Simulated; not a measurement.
# Mode Grüneisen parameters of HfN

HfN (space group Fm3̄m, No. 225); a = 4.502 Å. Phonons computed with PBEsol by density-functional perturbation theory on 4 × 4 × 4 wavevectors.

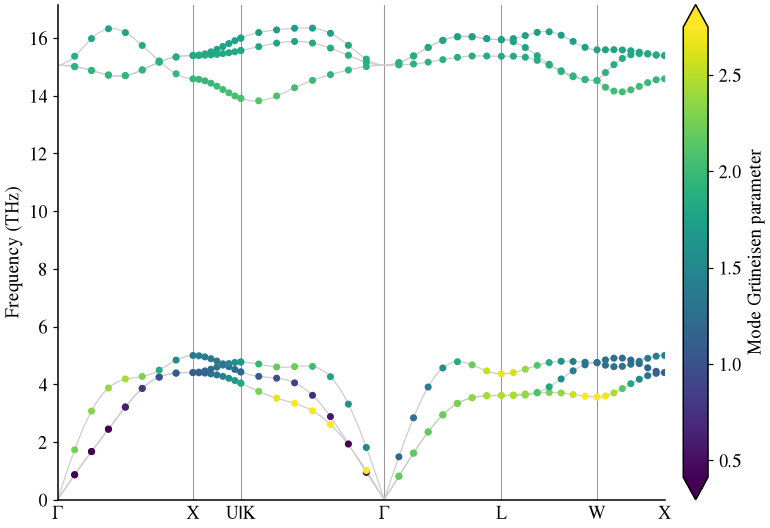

The Grüneisen parameter of a mode, −d ln ω / d ln V, tells how its frequency responds to a change of volume; here it comes from phonons at 98.5 and 101.5 % of the volume. Apart from Γ itself it runs on this path from 0.21 (between Γ and X, about 13 % of the way from Γ, 0.87 THz) to 3.06 (between Γ and K, about 25 % of the way from Γ, 1.90 THz). All the modes shown soften when the crystal expands.

The run (DFPT phonons, PBEsol, HfN, 2 atoms, k-mesh 16×16×16, cutoff 420 eV, q-mesh 4×4×4) took 4.6 min on 8 threads of Arm Neoverse V1, shared host.
